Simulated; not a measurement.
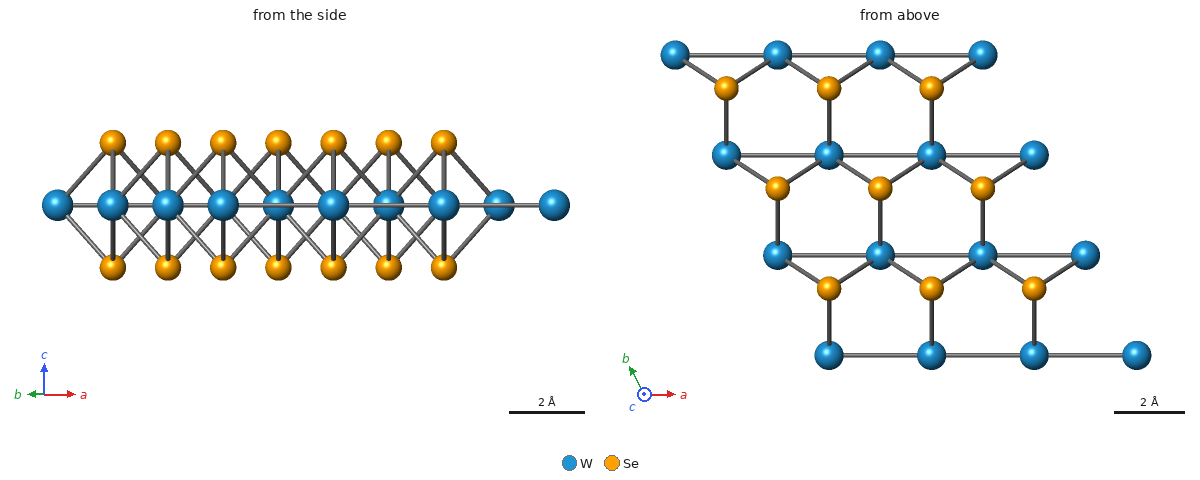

A ball-and-stick picture of a periodic sheet, seen from the side and from above. The surface normal points up in side views; the vacuum is left out. 3×3 cells are drawn in the plane, with atoms at the edges repeated.

The cell holds 1 W, 2 Se.

**What do the upper and lower surfaces expose?**

The top face ends in Se, the bottom face in Se. The two faces are alike.

**How far apart are the outermost atoms along the normal?**

About 3.3 Å from the lowest to the highest atom.

**Go down through the slab and list the planes.**

Three planes: Se / W / Se.

The structure was taken from a structure listed in the Materials Project. The cell was then strained or its atoms displaced on purpose. It was run through an electronic-structure code as a DFT input.

At this level of theory the run's own cell isn't at rest (compressed, at 7 GPa and forces up to 1.5 eV/Å), so its distances can differ from those at equilibrium, the more so the softer the solid.

Cost: the PBEsol single point behind this (3 atoms in its input) took 55 s (wall time) on one thread of Intel Xeon at 2.5 GHz (Skylake/Cascade Lake), with a peak memory of 0.55 GiB. The host was shared with other jobs. The program was a development build.
